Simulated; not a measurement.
# Refractive index and extinction of SiC

Moissanite 6O SiC (SiC), orthorhombic, space group Cmc2₁ (No. 36), with a = 3.078 Å, b = 5.335 Å and c = 15.122 Å. The response was computed with PBE, from independent transitions between the bands, on a mesh of 8 × 8 × 2 k-points, with Gaussian lines of 0.25 eV full width. The curves follow from the dielectric function for the field along the crystal's 3.08 Å period.

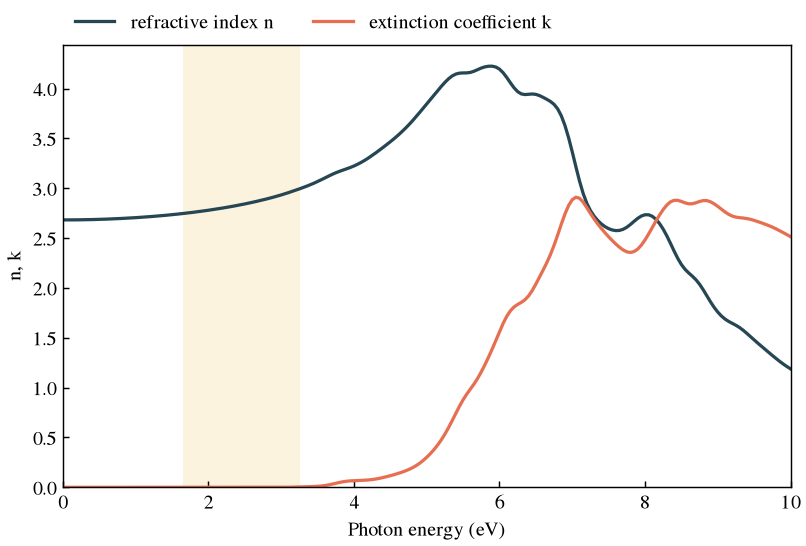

Far below the gap n is 2.68, and at 2 eV it has grown to 2.78. The smallest vertical gap on the mesh is 3.12 eV. n is largest at 5.9 eV, with 4.22. Visible light is shaded.

Weak waves in the curves can still stem from the k-mesh. The attraction between electron and hole is left out; it would move strength to lower energies. Local fields are left out too. The smallest gap of all, 1.88 eV on the mesh, is indirect; the weak absorption that sets in there needs phonons and is missing here. PBE as a rule gives too small gaps, so direct absorption probably starts at a higher energy in the real crystal.

Run time: 1.9 min on 4 threads of Arm Neoverse V1, shared host (SCF and optical response, PBE, SiC, 12 atoms, k-mesh 8×8×2, cutoff 420 eV, dense mesh 8×8×2).
